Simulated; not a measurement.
# Lattice thermal conductivity of Ge from first principles

Germanium (Ge), cubic, space group Fd3̄m (No. 227); a = 5.621 Å. LDA force constants from the program, at the computed lattice constants; third-order terms from a 3 × 3 × 3 supercell, between atoms up to 4.1 Å apart, 19 × 19 × 19 phonon wavevectors.

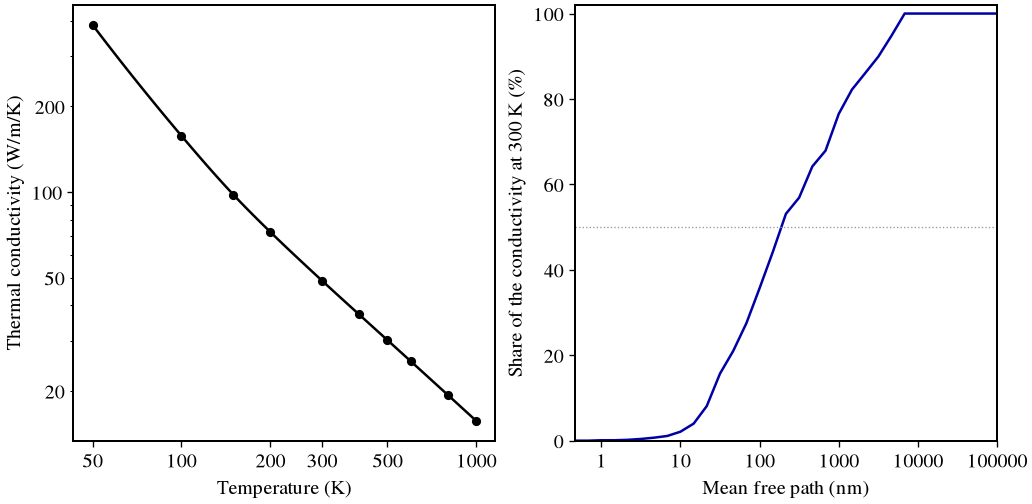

At 300 K the lattice conducts 49 W/m/K. From 300 K up the conductivity falls as T to the power −0.94, close to the 1/T that scattering between three phonons gives. In the relaxation-time approximation half of the heat at 300 K is carried by phonons with mean free paths under 180 nm. A film or grain of 200 nm would therefore conduct clearly worse than the bulk. Steps at the longest paths come from the finite mesh of wavevectors. Three-phonon scattering and scattering by natural isotopes are included, solved beyond the relaxation-time approximation. Four-phonon processes, which would lower the values, aren't included, nor are surfaces and defects, which limit real samples at low temperature.

Cost of the run (finite-displacement phonons and thermal conductivity, LDA, Ge, 2 atoms in the unit cell, k-mesh 12×12×12, cutoff 420 eV, q-mesh 6×6×6, third-order supercell 3×3×3, dense mesh 19×19×19): 6.3 min of wall time on 1 × NVIDIA GB200 with 18 threads of Arm Neoverse V2, shared host.
